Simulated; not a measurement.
# How the atoms sit in Ca₅Sb₃

Ca₅Sb₃ in the hexagonal space group P6₃/mcm, a = 8.975 Å and c = 6.834 Å. Cell and atoms were relaxed with PBEsol.

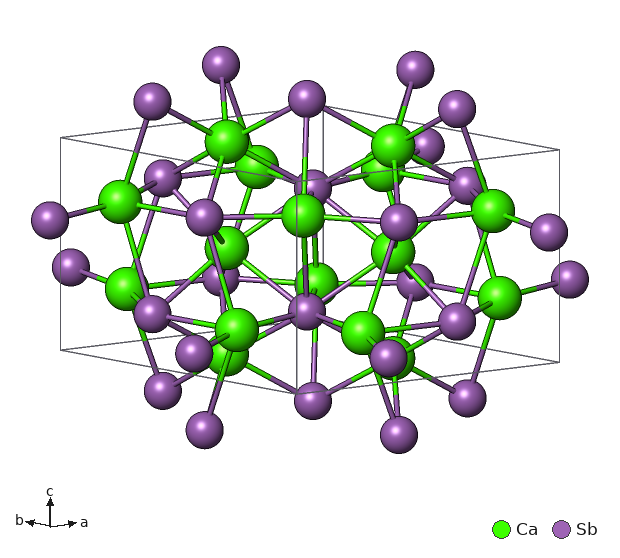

The frame is the conventional cell. Atoms beyond the cell are drawn where they complete the neighbours of those inside.

Of the 10 Ca atoms in the cell, 4 have six Sb neighbours, 3.26 Å away. The other 6 have five Sb neighbours, three at 3.07–3.21 Å and two at 3.63 Å. Each Sb is bound to nine Ca. Taken together, the bonds run through the whole crystal in three dimensions.

The conventional cell holds 2 formula units in 476.8 Å³, which makes a density of 3.94 g/cm³. Whether Ca₅Sb₃ takes this structure at room conditions isn't tested here.

The run (cell relaxation, PBEsol, Ca5Sb3, 16 atoms, k-mesh 5×5×6, cutoff 420 eV) took 1.7 min on 4 threads of Arm Neoverse V1, shared host.
